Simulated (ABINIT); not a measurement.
Al: elastic calculation (part 1 of 2)

- system: Al (Im-3m, 1 atom in the cell)
- method: Kohn-Sham DFT of a periodic cell, PBEsol, PseudoDojo NC SR PBEsol v0.4.1 standard, no spin polarisation (ABINIT 10.8.3)

The structure derives from a Materials Project entry.

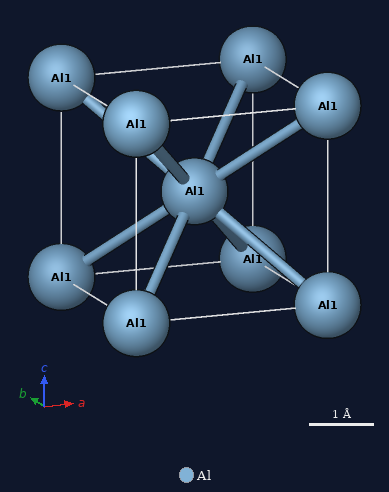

**Figure 1.** The structure (ball-and-stick view of the cell 2 times as large as that of the calculation, set on its symmetry axes, seen slightly off an axis; atoms are numbered from 1 in the order of the input). Near neighbours in the crystal (not all of them lie inside the picture): Al has 8 Al at 2.78 Å.

**Input file**
```
ndtset 2

pp_dirpath "./"
pseudos "Al.upf"

acell 2.780918544 2.780918544 2.780918544 Angstrom
rprim
    -0.5773502692     0.5773502692     0.5773502692
     0.5773502692    -0.5773502692     0.5773502692
     0.5773502692     0.5773502692    -0.5773502692
ntypat 1
znucl 13
natom 1
typat 1
chkprim 0
chksymtnons 0
tolsym 1.0e-6
xred
            0.0            0.0            0.0

ecut 20.0
ecutsm 0.5

ngkpt 22 22 22
nshiftk 1
shiftk 0.0 0.0 0.0

ixc -116133

nband 10
occopt 6
tsmear 0.00734986

nstep 80

prteig 0
prtebands 0
prtwf 0
prtden 0
prtpot 0

kptopt1 1
tolvrs1 1.0e-15
prtwf1 1
tolwfr1 1.0e-14
nbdbuf1 4
nline1 6

rfphon2 1
rfstrs2 3
rfatpol2 1 1
rfdir2 1 1 1
getwfk2 1
kptopt2 2
nqpt2 1
qpt2 0.0 0.0 0.0
tolvrs2 1.0e-9
```

**File mrgddb.in**
```
merged_DDB
Al
2
runo_DS1_DDB
runo_DS2_DDB
```

**File anaddb.abi**
```
ddb_filepath "merged_DDB"
output_file "anaddb.abo"
outdata_prefix "ana"
asr 2
chneut 0
dipdip 0
dieflag 0
enunit 0
elaflag 3
instrflag 1
eivec 1
nph1l 1
qph1l 0.0 0.0 0.0 1.0
```

Command:
```bash
mpirun --bind-to none -np 4 abinit run.abi > log 2>&1
mrgddb < mrgddb.in > mrgddb.log 2>&1
anaddb anaddb.abi > anaddb.log 2>&1
```

**The program's output**
```
.Version 10.8.3 of ABINIT
 DATASET    1 : space group Im -3 m (#229); Bravais cI (body-center cubic)
================================================================================
 Values of the parameters that define the memory need for DATASET  1.
     intxc =       0    ionmov =       0      iscf =       7    lmnmax =       6
     lnmax =       6     mgfft =      24  mpssoang =       3    mqgrid =    3001
     natom =       1  nloc_mem =       1    nspden =       1   nspinor =       1
    nsppol =       1      nsym =      48    n1xccc =    2501    ntypat =       1
    occopt =       6   xclevel =       2
       mpw =         488          nfft =       13824          nkpt =         328
================================================================================
================================================================================

 DATASET    2 : space group Im -3 m (#229); Bravais cI (body-center cubic)
================================================================================
 Values of the parameters that define the memory need for DATASET  2 (RF).
     intxc =       0      iscf =       7    lmnmax =       6     lnmax =       6
     mgfft =      24  mpssoang =       3    mqgrid =    3001     natom =       1
  nloc_mem =       1    nspden =       1   nspinor =       1    nsppol =       1
      nsym =      48    n1xccc =    2501    ntypat =       1    occopt =       6
   xclevel =       2
      nfft =       13824          nkpt =        5328
================================================================================
================================================================================

--------------------------------------------------------------------------------
------------- Echo of variables that govern the present computation ------------
--------------------------------------------------------------------------------
 -outvars: echo values of preprocessed input variables --------
            acell      5.2551744266E+00  5.2551744266E+00  5.2551744266E+00 Bohr
              amu      2.69815390E+01
          chkprim           0
      chksymtnons           0
             ecut      2.00000000E+01 Hartree
           ecutsm      5.00000000E-01 Hartree
           getwfk1          0
           getwfk2          1
                       outvar_i_n : Printing only first  50 k-points.
              ixc     -116133
           jdtset        1    2
                       outvar_i_n : Printing only first  50 k-points.
           kptopt1          1
           kptopt2          2
         kptrlatt       22    0    0      0   22    0      0    0   22
          kptrlen      1.15613837E+02
            natom           1
            nband1         10
            nband2         10
           nbdbuf1          4
           nbdbuf2          2
           ndtset           2
            ngfft          24      24      24
             nkpt1        328
             nkpt2       5328
            nline1          6
            nline2          4
             nqpt1          0
             nqpt2          1
            nstep          80
             nsym          48
           ntypat           1
                       prtocc : prtvol=0, do not print more k-points.
                       prtocc : prtvol=0, do not print more k-points.
           occopt           6
        optdriver1          0
        optdriver2          1
           prtden           0
        prtebands           0
           prteig           0
            prtwf1          1
            prtwf2          0
           rfphon1          0
           rfphon2          1
           rfstrs1          0
           rfstrs2          3
            rprim     -5.7735026920E-01  5.7735026920E-01  5.7735026920E-01
                       5.7735026920E-01 -5.7735026920E-01  5.7735026920E-01
                       5.7735026920E-01  5.7735026920E-01 -5.7735026920E-01
          spgroup         229
           tolsym      1.00000000E-06
           tolvrs1     1.00000000E-15
           tolvrs2     1.00000000E-09
           tolwfr1     1.00000000E-14
           tolwfr2     0.00000000E+00
           tsmear      7.34986000E-03 Hartree
            typat      1
                       outvars : Printing only first  50 k-points.
            znucl       13.00000

================================================================================

 chkinp: Checking input parameters for consistency, jdtset=   1.

 chkinp: Checking input parameters for consistency, jdtset=   2.

================================================================================
== DATASET  1 ==================================================================

--- !DatasetInfo
iteration_state: {dtset: 1, }
dimensions: {natom: 1, nkpt: 328, mband: 10, nsppol: 1, nspinor: 1, nspden: 1, mpw: 488, }
cutoff_energies: {ecut:  20.0, pawecutdg:  -1.0, }
electrons: {nelect:   3.00000000E+00, charge:   0.00000000E+00, occopt:   6.00000000E+00, tsmear:   7.34986000E-03, }
meta: {optdriver: 0, ionmov: 0, optcell: 0, iscf: 7, paral_kgb: 0, }
...

 Real(R)+Recip(G) space primitive vectors, cartesian coordinates (Bohr,Bohr^-1):
 R(1)= -3.0340764  3.0340764  3.0340764  G(1)=  0.0000000  0.1647948  0.1647948
 R(2)=  3.0340764 -3.0340764  3.0340764  G(2)=  0.1647948  0.0000000  0.1647948
 R(3)=  3.0340764  3.0340764 -3.0340764  G(3)=  0.1647948  0.1647948  0.0000000
 Unit cell volume ucvol=  1.1172221E+02 bohr^3
 Angles (23,13,12)=  1.09471221E+02  1.09471221E+02  1.09471221E+02 degrees

 getcut: wavevector=  0.0000  0.0000  0.0000  ngfft=  24  24  24
         ecut(hartree)=     20.000   => boxcut(ratio)=   2.26853

 getcut : COMMENT -
  Note that boxcut > 2.2 ; recall that boxcut=Gcut(box)/Gcut(sphere) = 2
  is sufficient for exact treatment of convolution.
  Such a large boxcut is a waste : you could raise ecut
  e.g. ecut=   25.731077 Hartrees makes boxcut=2

--- Pseudopotential description ------------------------------------------------
- pspini: atom type   1  psp file is ./Al.upf
  13.00000   3.00000  180301                  znucl, zion, pspdat
12 -116133 2 -1 1876                          pspcod,pspxc,lmax,lloc,mmax
     nproj     2     2     2

   2.05527854E+00                                ecore*ucvol(ha*bohr**3)
--------------------------------------------------------------------------------

================================================================================

--- !BeginCycle
iteration_state: {dtset: 1, }
solver: {iscf: 7, nstep: 80, nline: 6, wfoptalg: 0, }
tolerances: {tolwfr: 1.00E-14, tolvrs: 1.00E-15, }
...

     iter   Etot(hartree)      deltaE(h)  residm     vres2
 ETOT  1  -2.3147380545797    -2.315E+00 1.581E-02 1.065E+00
 ETOT  2  -2.3165039172180    -1.766E-03 1.072E-07 3.869E-02
 ETOT  3  -2.3165089025530    -4.985E-06 9.911E-07 1.422E-04
 ETOT  4  -2.3165089272875    -2.473E-08 5.287E-09 4.579E-07
 ETOT  5  -2.3165089273115    -2.396E-11 2.796E-12 1.130E-09
 ETOT  6  -2.3165089273117    -1.932E-13 3.238E-14 2.579E-12
 ETOT  7  -2.3165089273117     4.041E-14 8.947E-15 1.143E-14
 ETOT  8  -2.3165089273117    -1.688E-14 8.939E-15 2.770E-18

 At SCF step    8  max residual=  8.94E-15 < tolwfr=  1.00E-14 AND vres2   =  2.77E-18 < tolvrs=  1.00E-15 =>converged.

 Cartesian components of stress tensor (hartree/bohr^3)
  sigma(1 1)=  1.65972913E-06  sigma(3 2)=  0.00000000E+00
  sigma(2 2)=  1.65972913E-06  sigma(3 1)=  0.00000000E+00
  sigma(3 3)=  1.65972913E-06  sigma(2 1)=  0.00000000E+00

--- !ResultsGS
iteration_state: {dtset: 1, }
comment   : Summary of ground state results
lattice_vectors:
- [ -3.0340764,   3.0340764,   3.0340764, ]
- [  3.0340764,  -3.0340764,   3.0340764, ]
- [  3.0340764,   3.0340764,  -3.0340764, ]
lattice_lengths: [   5.25517,    5.25517,    5.25517, ]
lattice_angles: [109.471, 109.471, 109.471, ] # degrees, (23, 13, 12)
lattice_volume:   1.1172221E+02
convergence: {deltae: -1.688E-14, res2:  2.770E-18, residm:  8.939E-15, diffor: null, }
etotal    :  -2.31650893E+00
entropy   :   0.00000000E+00
fermie    :   2.82609343E-01
cartesian_stress_tensor: # hartree/bohr^3
- [  1.65972913E-06,   0.00000000E+00,   0.00000000E+00, ]
- [  0.00000000E+00,   1.65972913E-06,   0.00000000E+00, ]
- [  0.00000000E+00,   0.00000000E+00,   1.65972913E-06, ]
pressure_GPa:  -4.8831E-02
xred      :
- [  0.0000E+00,   0.0000E+00,   0.0000E+00, Al]
cartesian_forces: # hartree/bohr
- [ -0.00000000E+00,  -0.00000000E+00,  -0.00000000E+00, ]
force_length_stats: {min:   0.00000000E+00, max:   0.00000000E+00, mean:   0.00000000E+00, }
...

 Integrated electronic density in atomic spheres:
 ------------------------------------------------
 Atom  Sphere_radius  Integrated_density
    1        2.00000          0.87843445
================================================================================

 ----iterations are completed or convergence reached----

 Mean square residual over all n,k,spin=   77.562E-17; max=  89.391E-16
 reduced coordinates (array xred) for    1 atoms
       0.000000000000      0.000000000000      0.000000000000
 rms dE/dt=  0.0000E+00; max dE/dt=  0.0000E+00; dE/dt below (all hartree)
    1       0.000000000000      0.000000000000      0.000000000000

 cartesian coordinates (angstrom) at end:
    1      0.00000000000000     0.00000000000000     0.00000000000000

 cartesian forces (hartree/bohr) at end:
    1     -0.00000000000000    -0.00000000000000    -0.00000000000000
 frms,max,avg= 0.0000000E+00 0.0000000E+00   0.000E+00  0.000E+00  0.000E+00 h/b

 cartesian forces (eV/Angstrom) at end:
    1     -0.00000000000000    -0.00000000000000    -0.00000000000000
 frms,max,avg= 0.0000000E+00 0.0000000E+00   0.000E+00  0.000E+00  0.000E+00 e/A
 length scales=  5.255174426618  5.255174426618  5.255174426618 bohr
              =  2.780918544000  2.780918544000  2.780918544000 angstroms
 Fermi (or HOMO) energy (hartree) =   0.28261   Average Vxc (hartree)=  -0.36453
 Eigenvalues (hartree) for nkpt= 328  k points:
 kpt#   1, nband= 10, wtk=  0.00009, kpt=  0.0000  0.0000  0.0000 (reduced coord)
  -0.12618    0.76827    0.76827    0.76827    0.81788    0.81788    0.81788    0.87948
   0.87948    0.96161
      occupation numbers for kpt#   1
   2.00000    0.00000    0.00000    0.00000    0.00000    0.00000    0.00000    0.00000
   0.00000    0.00000
 prteigrs : prtvol=0 or 1, do not print more k-points.

--- !EnergyTerms
iteration_state     : {dtset: 1, }
comment             : Components of total free energy in Hartree
kinetic             :  8.52657837170009E-01
hartree             :  2.27946014420071E-03
xc                  : -1.08118507644481E+00
Ewald energy        : -2.69877032187627E+00
psp_core            :  1.83963291616783E-02
local_psp           :  1.71231093665662E-01
non_local_psp       :  4.18877432938161E-01
internal            : -2.31651324524137E+00
'-kT*entropy'       :  4.31792970184400E-06
total_energy        : -2.31650892731167E+00
total_energy_eV     : -6.30354191633409E+01
band_energy         :  3.61691033203966E-01
...

 Cartesian components of stress tensor (hartree/bohr^3)
  sigma(1 1)=  1.65972913E-06  sigma(3 2)=  0.00000000E+00
  sigma(2 2)=  1.65972913E-06  sigma(3 1)=  0.00000000E+00
  sigma(3 3)=  1.65972913E-06  sigma(2 1)=  0.00000000E+00

-Cartesian components of stress tensor (GPa)         [Pressure= -4.8831E-02 GPa]
- sigma(1 1)=  4.88309168E-02  sigma(3 2)=  0.00000000E+00
- sigma(2 2)=  4.88309168E-02  sigma(3 1)=  0.00000000E+00
- sigma(3 3)=  4.88309168E-02  sigma(2 1)=  0.00000000E+00

================================================================================
== DATASET  2 ==================================================================

--- !DatasetInfo
iteration_state: {dtset: 2, }
dimensions: {natom: 1, nkpt: 5328, mband: 10, nsppol: 1, nspinor: 1, nspden: 1, mpw: 490, }
cutoff_energies: {ecut:  20.0, pawecutdg:  -1.0, }
electrons: {nelect:   3.00000000E+00, charge:   0.00000000E+00, occopt:   6.00000000E+00, tsmear:   7.34986000E-03, }
meta: {optdriver: 1, rfphon: 1, rfstrs: 3, }
...

 mkfilename : getwfk/=0, take file _WFK from output of DATASET   1.

 Real(R)+Recip(G) space primitive vectors, cartesian coordinates (Bohr,Bohr^-1):
 R(1)= -3.0340764  3.0340764  3.0340764  G(1)=  0.0000000  0.1647948  0.1647948
 R(2)=  3.0340764 -3.0340764  3.0340764  G(2)=  0.1647948  0.0000000  0.1647948
 R(3)=  3.0340764  3.0340764 -3.0340764  G(3)=  0.1647948  0.1647948  0.0000000
 Unit cell volume ucvol=  1.1172221E+02 bohr^3
 Angles (23,13,12)=  1.09471221E+02  1.09471221E+02  1.09471221E+02 degrees
 setup1 : take into account q-point for computing boxcut.

 getcut: wavevector=  0.0000  0.0000  0.0000  ngfft=  24  24  24
         ecut(hartree)=     20.000   => boxcut(ratio)=   2.26853
```
